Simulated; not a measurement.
## WBr₄: geometry relaxation (part 1 of 2)

System: WBr₄ (C2/m, 10 atoms in the cell).
Method: DFT PBE, scalar-relativistic, plane waves, PAW, no spin polarisation.

The structure derives from a Materials Project entry. It belongs to a series of runs on one base structure; here: structure listed in a database for this formula (C2/m, No. 12). Figures and captions count atoms from 1; the log counts them from 0 in places.

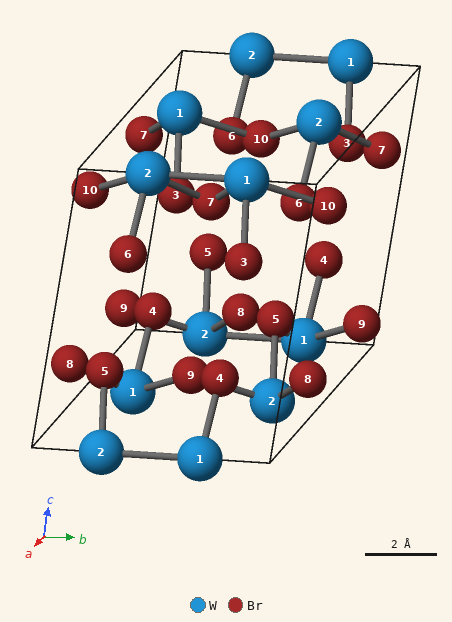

Fig. 1: The structure as given in the input (ball-and-stick view of the cell 2 times as large as that of the calculation, set on its symmetry axes, seen slightly off an axis; atoms are numbered from 1 in the order of the input). Near neighbours in the crystal (not all of them lie inside the picture): W has 6 Br at 2.46 to 2.67 Å and 1 W at 2.87 Å; Br has 1 W at 2.46 Å; Br has 2 W at 2.50 to 2.67 Å.

### Summary

- outcome: converged
- space group (tolerance 0.01 Å): C2/m (12)
- electrons treated: 84
- free energy: −43039.8253 eV
- Fermi energy: 4.101 eV
- gap on the k-point mesh: 0.28 eV
- pressure: 0.04 GPa
- final volume: 331.50 Å³
- largest force (length of the vector) at the end: 0.013 eV/Å
- final cell: a = 7.647 Å, b = 7.647 Å, c = 9.187 Å, α = 124.85°, β = 124.85°, γ = 53.40°
- hardware: 1 thread of Intel Xeon @ 2.50GHz (Skylake/Cascade Lake), 192 GiB of memory available, shared host
- wall time: 5.3 min
- peak memory: 0.76 GiB

### Remarks

Spin–orbit coupling is left out, which matters for W.

### Input
```yaml
crystal:
  lattice:
    - [6.3191671683, -3.46331743, 0.0]
    - [6.3191671683, 3.46331743, 0.0]
    - [-5.697304789, 0.0, 6.6300343042]
  atoms:
    - { symbol: W, position: [0.29306082, 0.70693918, 0.0] }
    - { symbol: W, position: [0.70693918, 0.29306082, 0.0] }
    - { symbol: Br, position: [0.23408789, 0.71887811, 0.69916282] }
    - { symbol: Br, position: [0.28112189, 0.76591211, 0.30083718] }
    - { symbol: Br, position: [0.76591211, 0.28112189, 0.30083718] }
    - { symbol: Br, position: [0.71887811, 0.23408789, 0.69916282] }
    - { symbol: Br, position: [0.28703951, 0.28703951, 0.82020108] }
    - { symbol: Br, position: [0.71296049, 0.71296049, 0.17979892] }
    - { symbol: Br, position: [0.18041924, 0.18041924, 0.15252257] }
    - { symbol: Br, position: [0.81958076, 0.81958076, 0.84747743] }
basis:
  ecutwfc: 420
kpoints:
  mp_grid: { grid: [4, 4, 4] }
hamiltonian:
  xc: pbe
scf:
  occupations: { method: gaussian, width: 0.1 }
  lower_state_search: "off"
output:
  forces: true
  stress: true
  eigenvalues: true
relax:
  adjacent_minimum: "off"
  f_tol: 0.04
  max_steps: 70
  cell: { stress_tol: 0.4 }
```

Launch command:
```bash
dft run input.yaml --threads 1 --pin off --max-ram 2560MiB --backend cpu --events-out ev --progress --plain --runs-dir out
```

### Log
```
Engine: dft, x86_64-unknown-linux-gnu
Pseudopotentials: kind: paw
Pseudopotential: W, paw, valence charge 14, recommended cutoff 420 eV (normal), W.paw
Pseudopotential: Br, paw, valence charge 7, recommended cutoff 420 eV (normal), Br.paw
Functional definition: PBE
  parameter kappa = 0.804
  parameter beta = 0.06672455060314922
  exchange = pbe_x(kappa = kappa, mu = beta*pi^2/3)
  correlation = pbe_c(beta = beta)
Crystal: 10 atoms, lattice volume = 290.200 Å³
Basis set: ecut = 420 eV, 5681 PW (Γ), exchange–correlation on 100×100×120 points (8 copies of the dense FFT grid, shifted against one another)
Bands: 52, of which v1, the nominal top of the filled ones, is band 42 counted from 1 (41 counted from 0)
Symmetry: 4 space group operations
Space group: C2/m (ITA 12), of the structure as read, at distance tolerance 6.6e-5 Å
k-points: 24 of 64
Non-local potential: W, projectors of the file, l = 0: 3, l = 1: 2, l = 2: 2, l = 3: 1
Non-local potential: Br, projectors of the file, l = 0: 2, l = 1: 2, l = 2: 2
PAW form: soft (Blöchl's): semilocal exchange-correlation on the pseudo side does not see the compensation charge
PAW one-centre angular grid: W, 590 points (default); XC on 64 Gauss nodes
PAW one-centre angular grid: Br, 110 points (default); XC on 64 Gauss nodes
Initial density: superposition of atomic densities (neutral atoms: chi_scale 0, normalization atom), corrected by the library's trained network
Initial wavefunctions: pseudopotential atomic-orbital guess
Functional: x = pbe(κ = 0.804, μ = 0.2195149727645171), c = pbe(β = 0.06672455060314922)
SCF iter   1: F=—  HF=-43039.708842 eV  |F-HF|=—  |Δ(HF+E_count)|=         —  Δρ=1.13e-2  dr2=2.14e-1  ethr=1.77e-3  ⟨swp⟩=10.3  Hψ=6155  notcnv=0
preconditioner: auto → LDOS  [insulator: Δε(μ)=0.127 eV  Ē_g=8.720 eV  σ=0.100 eV  W_gap=0.61  n_scr=54 (ndim 8)  ℏωp=18.0 eV  f_vac=0.040  D(μ)=2.15/eV (n_scr^D=8)  ε∞_Penn≈5.2  β→1.0]
SCF iter   2: F=—  HF=-43039.693668 eV  |F-HF|=—  |Δ(HF+E_count)|=   1.52e-2  Δρ=8.13e-3  dr2=1.57e-1  ethr=2.54e-4  ⟨swp⟩=2.2  Hψ=2646  notcnv=0  defer=47
SCF iter   3: F=—  HF=-43039.655141 eV  |F-HF|=—  |Δ(HF+E_count)|=   3.85e-2  Δρ=1.67e-3  dr2=8.17e-3  ethr=1.87e-4  ⟨swp⟩=2.5  Hψ=2102  notcnv=0  defer=47
SCF iter   4: F=—  HF=-43039.653757 eV  |F-HF|=—  |Δ(HF+E_count)|=   1.38e-3  Δρ=4.37e-4  dr2=5.06e-4  ethr=9.73e-6  ⟨swp⟩=2.0  Hψ=1821  notcnv=0  defer=47
SCF iter   5: F=—  HF=-43039.653734 eV  |F-HF|=—  |Δ(HF+E_count)|=   2.30e-5  Δρ=2.02e-4  dr2=3.40e-4  ethr=6.02e-7  ⟨swp⟩=2.0  Hψ=1872  notcnv=0  defer=47
SCF iter   6: F=—  HF=-43039.653685 eV  |F-HF|=—  |Δ(HF+E_count)|=   4.96e-5  Δρ=7.93e-5  dr2=1.99e-5  ethr=4.05e-7  ⟨swp⟩=2.2  Hψ=1767  notcnv=0  defer=47
SCF iter   7: F=—  HF=-43039.653555 eV  |F-HF|=—  |Δ(HF+E_count)|=   1.29e-4  Δρ=1.67e-5  dr2=1.67e-6  ethr=2.37e-8  ⟨swp⟩=2.1  Hψ=1880  notcnv=0  defer=47
SCF iter   8: F=—  HF=-43039.653555 eV  |F-HF|=—  |Δ(HF+E_count)|=   1.69e-7  Δρ=6.53e-6  dr2=1.13e-7  ethr=1.99e-9  ⟨swp⟩=2.0  Hψ=1827  notcnv=0  defer=47
SCF iter   9: F=-43039.653555 eV  HF=-43039.653555 eV  |F-HF|=4.99e-9  |Δ(HF+E_count)|=   4.20e-8  Δρ=2.03e-6  dr2=1.65e-8  ethr=1.19e-10  ⟨swp⟩=11.9  Hψ=5472  notcnv=0
SCF 1 converged in 9 iterations: F = -43039.653555 eV  dr2 = 1.65e-8
  greatest PAW one-centre occupation: 1.000 electrons in one spin orbital (limit 2), on the W atom at site 1 (counted from 0), in its partial waves of l = 0
relax step   1: F+E_penalty+E_count = -43039.65355507 eV  Δ(F+E_penalty+E_count) = +0.000e0 eV  max|allowed force component| = 4.991e-1 eV/Å  Δτ_max = 0.0000 Å  P = +0.724 GPa  Ω = 290.200 Å³  (9 SCF iters, dr2 threshold 1.00e-7 eV, accepted)
Crystal: 10 atoms, lattice volume = 301.094 Å³
Basis set: ecut = 420 eV, 5883 PW (Γ), exchange–correlation on 100×100×120 points (8 copies of the dense FFT grid, shifted against one another)
Initial density: handed on by an earlier stage of this run
Initial wavefunctions: those handed on with the density
iter 1 solved again at ethr=3.29e-4 eV; its pass at ethr=3.10e-3 eV (dr2=2.76e-1 eV) is discarded
SCF iter   1: F=—  HF=-43039.452713 eV  |F-HF|=—  |Δ(HF+E_count)|=         —  Δρ=1.12e-2  dr2=2.80e-1  ethr=3.29e-4  ⟨swp⟩=1.0  Hψ=7105  notcnv=0
preconditioner: auto → Resta (q_TF=auto, 2.205 Å⁻¹)  ε∞=5.1  [insulator: Δε(μ)=0.478 eV  Ē_g=8.684 eV  σ=0.100 eV  W_gap=1.00  n_scr=56 (ndim 8)  ℏωp=17.6 eV  f_vac=0.072  D(μ)=0.00/eV (n_scr^D=0)  ε∞_Penn≈5.1]
SCF iter   2: F=—  HF=-43039.390446 eV  |F-HF|=—  |Δ(HF+E_count)|=   6.23e-2  Δρ=5.82e-3  dr2=6.97e-2  ethr=3.29e-4  ⟨swp⟩=2.0  Hψ=1545  notcnv=0
SCF iter   3: F=—  HF=-43039.376520 eV  |F-HF|=—  |Δ(HF+E_count)|=   1.39e-2  Δρ=7.38e-4  dr2=2.72e-3  ethr=8.30e-5  ⟨swp⟩=2.0  Hψ=2322  notcnv=0
SCF iter   4: F=—  HF=-43039.376677 eV  |F-HF|=—  |Δ(HF+E_count)|=   1.56e-4  Δρ=4.99e-4  dr2=2.15e-3  ethr=3.24e-6  ⟨swp⟩=2.0  Hψ=2217  notcnv=0
SCF iter   5: F=—  HF=-43039.376511 eV  |F-HF|=—  |Δ(HF+E_count)|=   1.66e-4  Δρ=1.09e-4  dr2=6.76e-5  ethr=2.56e-6  ⟨swp⟩=2.0  Hψ=1383  notcnv=0
SCF iter   6: F=—  HF=-43039.376417 eV  |F-HF|=—  |Δ(HF+E_count)|=   9.41e-5  Δρ=3.82e-5  dr2=8.40e-6  ethr=8.05e-8  ⟨swp⟩=2.0  Hψ=1893  notcnv=0
SCF iter   7: F=-43039.376428 eV  HF=-43039.376427 eV  |F-HF|=7.26e-7  |Δ(HF+E_count)|=   9.78e-6  Δρ=9.59e-6  dr2=6.01e-7  ethr=1.19e-9  ⟨swp⟩=6.8  Hψ=5687  notcnv=0
SCF 2 converged in 7 iterations: F = -43039.376428 eV  dr2 = 6.01e-7
  greatest PAW one-centre occupation: 0.999 electrons in one spin orbital (limit 2), on the W atom at site 1 (counted from 0), in its partial waves of l = 0
relax step   2: F+E_penalty+E_count = -43039.37642769 eV  Δ(F+E_penalty+E_count) = +2.771e-1 eV  max|allowed force component| = 1.332e0 eV/Å  Δτ_max = 0.1951 Å  P = +1.407 GPa  Ω = 301.094 Å³  energy of the carried Pulay correction = -1.187e-3 eV  (7 SCF iters, dr2 threshold 1.00e-6 eV, rejected (line search))
Crystal: 10 atoms, lattice volume = 303.712 Å³
Basis set: ecut = 420 eV, 5925 PW (Γ), exchange–correlation on 100×100×120 points (8 copies of the dense FFT grid, shifted against one another)
iter 1 solved again at ethr=3.01e-4 eV; its pass at ethr=3.10e-3 eV (dr2=2.53e-1 eV) is discarded
SCF iter   1: F=—  HF=-43039.802861 eV  |F-HF|=—  |Δ(HF+E_count)|=         —  Δρ=8.83e-3  dr2=2.25e-1  ethr=3.01e-4  ⟨swp⟩=1.2  Hψ=5991  notcnv=0
preconditioner: auto → LDOS  [metal: Δε(μ)=0.039 eV  Ē_g=8.630 eV  σ=0.100 eV  W_gap=0.22  n_scr=56 (ndim 8)  ℏωp=17.6 eV  f_vac=0.067  D(μ)=7.03/eV (n_scr^D=44)  β→1.0]
SCF iter   2: F=—  HF=-43039.771147 eV  |F-HF|=—  |Δ(HF+E_count)|=   3.17e-2  Δρ=5.04e-3  dr2=7.00e-2  ethr=2.68e-4  ⟨swp⟩=2.4  Hψ=2454  notcnv=0
preconditioner: auto → Resta (q_TF=auto, 2.202 Å⁻¹)  ε∞=5.2  [insulator: Δε(μ)=0.202 eV  Ē_g=8.614 eV  σ=0.100 eV  W_gap=0.84  n_scr=56 (ndim 8)  ℏωp=17.6 eV  f_vac=0.066  D(μ)=1.29/eV (n_scr^D=0)  ε∞_Penn≈5.2  β→0.5]
SCF iter   3: F=—  HF=-43039.751988 eV  |F-HF|=—  |Δ(HF+E_count)|=   1.92e-2  Δρ=1.60e-3  dr2=4.97e-3  ethr=8.33e-5  ⟨swp⟩=2.0  Hψ=2255  notcnv=0  defer=4
SCF iter   4: F=—  HF=-43039.752583 eV  |F-HF|=—  |Δ(HF+E_count)|=   5.96e-4  Δρ=7.02e-4  dr2=2.76e-3  ethr=5.91e-6  ⟨swp⟩=2.0  Hψ=1842  notcnv=0  defer=4
SCF iter   5: F=—  HF=-43039.752445 eV  |F-HF|=—  |Δ(HF+E_count)|=   1.38e-4  Δρ=1.60e-4  dr2=6.62e-5  ethr=3.28e-6  ⟨swp⟩=2.0  Hψ=1409  notcnv=0  defer=4
SCF iter   6: F=—  HF=-43039.752451 eV  |F-HF|=—  |Δ(HF+E_count)|=   5.56e-6  Δρ=4.63e-5  dr2=1.10e-5  ethr=7.88e-8  ⟨swp⟩=2.0  Hψ=1835  notcnv=0  defer=4
SCF iter   7: F=—  HF=-43039.752456 eV  |F-HF|=—  |Δ(HF+E_count)|=   5.39e-6  Δρ=1.49e-5  dr2=1.53e-6  ethr=1.31e-8  ⟨swp⟩=2.1  Hψ=1809  notcnv=0  defer=4
SCF iter   8: F=—  HF=-43039.752324 eV  |F-HF|=—  |Δ(HF+E_count)|=   1.32e-4  Δρ=5.83e-6  dr2=1.57e-7  ethr=1.83e-9  ⟨swp⟩=2.0  Hψ=1815  notcnv=0  defer=4
SCF iter   9: F=—  HF=-43039.752324 eV  |F-HF|=—  |Δ(HF+E_count)|=   1.54e-7  Δρ=1.26e-6  dr2=8.37e-9  ethr=1.86e-10  ⟨swp⟩=2.0  Hψ=2003  notcnv=0  defer=4
SCF iter  10: F=-43039.752324 eV  HF=-43039.752324 eV  |F-HF|=5.09e-10  |Δ(HF+E_count)|=   1.18e-8  Δρ=3.55e-7  dr2=8.27e-10  ethr=7.62e-12  ⟨swp⟩=11.0  Hψ=5373  notcnv=0
SCF 3 converged in 10 iterations: F = -43039.752324 eV  dr2 = 8.27e-10
relax step   3: F+E_penalty+E_count = -43039.75232398 eV  Δ(F+E_penalty+E_count) = -9.877e-2 eV  max|allowed force component| = 3.932e-1 eV/Å  Δτ_max = 0.0588 Å  P = -0.193 GPa  Ω = 303.712 Å³  energy of the carried Pulay correction = -1.466e-3 eV  (10 SCF iters, accepted)
Crystal: 10 atoms, lattice volume = 314.056 Å³
Basis set: ecut = 420 eV, 6149 PW (Γ), exchange–correlation on 100×100×120 points (8 copies of the dense FFT grid, shifted against one another)
iter 1 solved again at ethr=2.31e-5 eV; its pass at ethr=3.10e-3 eV (dr2=1.94e-2 eV) is discarded
SCF iter   1: F=—  HF=-43039.800718 eV  |F-HF|=—  |Δ(HF+E_count)|=         —  Δρ=3.14e-3  dr2=1.95e-2  ethr=2.31e-5  ⟨swp⟩=1.0  Hψ=6975  notcnv=0
preconditioner: auto → Resta (q_TF=auto, 2.190 Å⁻¹)  ε∞=5.0  [insulator: Δε(μ)=0.279 eV  Ē_g=8.657 eV  σ=0.100 eV  W_gap=0.95  n_scr=56 (ndim 8)  ℏωp=17.3 eV  f_vac=0.105  D(μ)=0.47/eV (n_scr^D=0)  ε∞_Penn≈5.0]
SCF iter   2: F=—  HF=-43039.797220 eV  |F-HF|=—  |Δ(HF+E_count)|=   3.50e-3  Δρ=1.64e-3  dr2=5.13e-3  ethr=2.31e-5  ⟨swp⟩=1.6  Hψ=1262  notcnv=0
SCF iter   3: F=—  HF=-43039.796752 eV  |F-HF|=—  |Δ(HF+E_count)|=   4.68e-4  Δρ=3.73e-4  dr2=1.35e-3  ethr=6.11e-6  ⟨swp⟩=2.0  Hψ=1871  notcnv=0
SCF iter   4: F=—  HF=-43039.796615 eV  |F-HF|=—  |Δ(HF+E_count)|=   1.37e-4  Δρ=1.53e-4  dr2=1.28e-4  ethr=1.61e-6  ⟨swp⟩=2.2  Hψ=1659  notcnv=0
SCF iter   5: F=—  HF=-43039.796516 eV  |F-HF|=—  |Δ(HF+E_count)|=   9.85e-5  Δρ=4.44e-5  dr2=1.67e-5  ethr=1.53e-7  ⟨swp⟩=2.3  Hψ=1867  notcnv=0
SCF iter   6: F=—  HF=-43039.796524 eV  |F-HF|=—  |Δ(HF+E_count)|=   7.97e-6  Δρ=1.33e-5  dr2=1.60e-6  ethr=1.99e-8  ⟨swp⟩=2.1  Hψ=1821  notcnv=0
SCF iter   7: F=-43039.796526 eV  HF=-43039.796526 eV  |F-HF|=1.05e-7  |Δ(HF+E_count)|=   1.49e-6  Δρ=3.46e-6  dr2=8.59e-8  ethr=1.19e-9  ⟨swp⟩=8.0  Hψ=5358  notcnv=0
SCF 4 converged in 7 iterations: F = -43039.796526 eV  dr2 = 8.59e-8
relax step   4: F+E_penalty+E_count = -43039.79652575 eV  Δ(F+E_penalty+E_count) = -4.420e-2 eV  max|allowed force component| = 9.140e-2 eV/Å  Δτ_max = 0.0568 Å  P = +0.509 GPa  Ω = 314.056 Å³  energy of the carried Pulay correction = -2.544e-3 eV  (7 SCF iters, dr2 threshold 1.00e-6 eV, accepted)
Crystal: 10 atoms, lattice volume = 325.823 Å³
Basis set: ecut = 420 eV, 6387 PW (Γ), exchange–correlation on 100×100×120 points (8 copies of the dense FFT grid, shifted against one another)
iter 1 solved again at ethr=1.12e-4 eV; its pass at ethr=3.10e-3 eV (dr2=9.37e-2 eV) is discarded
SCF iter   1: F=—  HF=-43039.814132 eV  |F-HF|=—  |Δ(HF+E_count)|=         —  Δρ=3.28e-3  dr2=9.28e-2  ethr=1.12e-4  ⟨swp⟩=1.0  Hψ=6970  notcnv=0
preconditioner: auto → Resta (q_TF=auto, 2.177 Å⁻¹)  ε∞=4.9  [insulator: Δε(μ)=0.254 eV  Ē_g=8.607 eV  σ=0.100 eV  W_gap=0.93  n_scr=58 (ndim 8)  ℏωp=17.0 eV  f_vac=0.139  D(μ)=0.95/eV (n_scr^D=0)  ε∞_Penn≈4.9]
SCF iter   2: F=—  HF=-43039.803893 eV  |F-HF|=—  |Δ(HF+E_count)|=   1.02e-2  Δρ=1.89e-3  dr2=1.79e-2  ethr=1.11e-4  ⟨swp⟩=2.5  Hψ=1768  notcnv=0
SCF iter   3: F=—  HF=-43039.801718 eV  |F-HF|=—  |Δ(HF+E_count)|=   2.18e-3  Δρ=9.36e-4  dr2=2.63e-3  ethr=2.13e-5  ⟨swp⟩=2.0  Hψ=1552  notcnv=0
SCF iter   4: F=—  HF=-43039.801692 eV  |F-HF|=—  |Δ(HF+E_count)|=   2.54e-5  Δρ=1.74e-4  dr2=1.31e-4  ethr=3.13e-6  ⟨swp⟩=2.4  Hψ=1899  notcnv=0
SCF iter   5: F=—  HF=-43039.801646 eV  |F-HF|=—  |Δ(HF+E_count)|=   4.58e-5  Δρ=3.08e-5  dr2=7.78e-6  ethr=1.56e-7  ⟨swp⟩=2.0  Hψ=1817  notcnv=0
SCF iter   6: F=-43039.801653 eV  HF=-43039.801653 eV  |F-HF|=3.00e-7  |Δ(HF+E_count)|=   6.20e-6  Δρ=8.54e-6  dr2=4.26e-7  ethr=1.19e-9  ⟨swp⟩=9.9  Hψ=5903  notcnv=0
SCF 5 converged in 6 iterations: F = -43039.801653 eV  dr2 = 4.26e-7
relax step   5: F+E_penalty+E_count = -43039.80165289 eV  Δ(F+E_penalty+E_count) = -5.127e-3 eV  max|allowed force component| = 1.603e-1 eV/Å  Δτ_max = 0.0631 Å  P = -0.234 GPa  Ω = 325.823 Å³  energy of the carried Pulay correction = -3.727e-3 eV  (6 SCF iters, dr2 threshold 1.00e-6 eV, accepted)
Crystal: 10 atoms, lattice volume = 331.495 Å³
Basis set: ecut = 420 eV, 6461 PW (Γ), exchange–correlation on 100×100×120 points (8 copies of the dense FFT grid, shifted against one another)
iter 1 solved again at ethr=7.79e-6 eV; its pass at ethr=3.10e-3 eV (dr2=6.54e-3 eV) is discarded
SCF iter   1: F=—  HF=-43039.821390 eV  |F-HF|=—  |Δ(HF+E_count)|=         —  Δρ=1.64e-3  dr2=6.14e-3  ethr=7.79e-6  ⟨swp⟩=2.0  Hψ=6518  notcnv=0
preconditioner: auto → Resta (q_TF=auto, 2.170 Å⁻¹)  ε∞=4.8  [insulator: Δε(μ)=0.274 eV  Ē_g=8.593 eV  σ=0.100 eV  W_gap=0.95  n_scr=58 (ndim 8)  ℏωp=16.8 eV  f_vac=0.154  D(μ)=0.69/eV (n_scr^D=0)  ε∞_Penn≈4.8]
SCF iter   2: F=—  HF=-43039.820601 eV  |F-HF|=—  |Δ(HF+E_count)|=   7.89e-4  Δρ=9.15e-4  dr2=1.89e-3  ethr=7.30e-6  ⟨swp⟩=1.0  Hψ=1248  notcnv=0
SCF iter   3: F=—  HF=-43039.820550 eV  |F-HF|=—  |Δ(HF+E_count)|=   5.05e-5  Δρ=1.64e-4  dr2=1.77e-4  ethr=2.25e-6  ⟨swp⟩=2.0  Hψ=1872  notcnv=0
SCF iter   4: F=—  HF=-43039.820425 eV  |F-HF|=—  |Δ(HF+E_count)|=   1.25e-4  Δρ=1.07e-4  dr2=1.10e-4  ethr=2.11e-7  ⟨swp⟩=2.0  Hψ=1845  notcnv=0
SCF iter   5: F=—  HF=-43039.820421 eV  |F-HF|=—  |Δ(HF+E_count)|=   3.88e-6  Δρ=2.59e-5  dr2=7.88e-6  ethr=1.31e-7  ⟨swp⟩=2.3  Hψ=1556  notcnv=0
SCF iter   6: F=-43039.820423 eV  HF=-43039.820423 eV  |F-HF|=7.44e-7  |Δ(HF+E_count)|=   1.44e-6  Δρ=1.08e-5  dr2=7.68e-7  ethr=1.19e-9  ⟨swp⟩=5.7  Hψ=5469  notcnv=0
SCF 6 converged in 6 iterations: F = -43039.820423 eV  dr2 = 7.68e-7
relax step   6: F+E_penalty+E_count = -43039.82042334 eV  Δ(F+E_penalty+E_count) = -1.877e-2 eV  max|allowed force component| = 1.171e-2 eV/Å  Δτ_max = 0.0498 Å  P = +0.033 GPa  Ω = 331.495 Å³  energy of the carried Pulay correction = -4.281e-3 eV  (6 SCF iters, dr2 threshold 1.00e-6 eV, accepted)
Basis set: ecut = 420 eV, 6461 PW (Γ), exchange–correlation on 108×108×128 points (8 copies of the dense FFT grid, shifted against one another)
Initial wavefunctions: pseudopotential atomic-orbital guess (no wavefunctions were taken with the density)
iter 1 solved again at ethr=2.34e-6 eV; its pass at ethr=3.10e-3 eV (dr2=1.97e-3 eV) is discarded
SCF iter   1: F=—  HF=-43039.824313 eV  |F-HF|=—  |Δ(HF+E_count)|=         —  Δρ=1.70e-4  dr2=9.66e-6  ethr=2.34e-6  ⟨swp⟩=3.2  Hψ=8528  notcnv=0
eigensolver tolerance schedule: the retry pair's looser diagonalisation over-reported the residual by 202.85 of it (diagonalisation noise at 0.18 of the residual, at the tolerance the schedule requests for it); recorded, not acted on — ethr = c·dr2/N_el stays at c = 1.0e-1
preconditioner: auto → Resta (q_TF=auto, 2.170 Å⁻¹)  ε∞=4.8  [insulator: Δε(μ)=0.277 eV  Ē_g=8.593 eV  σ=0.100 eV  W_gap=0.95  n_scr=58 (ndim 8)  ℏωp=16.8 eV  f_vac=0.152  D(μ)=0.65/eV (n_scr^D=0)  ε∞_Penn≈4.8]
SCF iter   2: F=—  HF=-43039.824972 eV  |F-HF|=—  |Δ(HF+E_count)|=   6.59e-4  Δρ=8.76e-5  dr2=2.64e-6  ethr=1.15e-8  ⟨swp⟩=2.2  Hψ=2146  notcnv=0
SCF iter   3: F=—  HF=-43039.825331 eV  |F-HF|=—  |Δ(HF+E_count)|=   3.59e-4  Δρ=5.36e-6  dr2=2.45e-7  ethr=3.15e-9  ⟨swp⟩=2.0  Hψ=2253  notcnv=0
SCF iter   4: F=—  HF=-43039.825331 eV  |F-HF|=—  |Δ(HF+E_count)|=   6.12e-8  Δρ=3.31e-6  dr2=1.03e-7  ethr=2.92e-10  ⟨swp⟩=2.0  Hψ=1815  notcnv=0
SCF iter   5: F=—  HF=-43039.825331 eV  |F-HF|=—  |Δ(HF+E_count)|=   2.13e-8  Δρ=1.42e-6  dr2=1.70e-8  ethr=1.23e-10  ⟨swp⟩=1.2  Hψ=1252  notcnv=0
SCF iter   6: F=-43039.825331 eV  HF=-43039.825331 eV  |F-HF|=1.60e-10  |Δ(HF+E_count)|=   1.18e-8  Δρ=4.92e-7  dr2=1.82e-9  ethr=7.62e-12  ⟨swp⟩=8.1  Hψ=5006  notcnv=0
SCF 7 converged in 6 iterations: F = -43039.825331 eV  dr2 = 1.82e-9
relax step   7: F+E_penalty+E_count = -43039.82533090 eV  Δ(F+E_penalty+E_count) = -4.908e-3 eV  max|allowed force component| = 1.216e-2 eV/Å  Δτ_max = 0.0000 Å  P = +0.040 GPa  Ω = 331.495 Å³  stress off target by 6.58e-2 GPa  SCF on the basis re-selected at this cell (its energy is not comparable with the rows above)  (6 SCF iters)
```
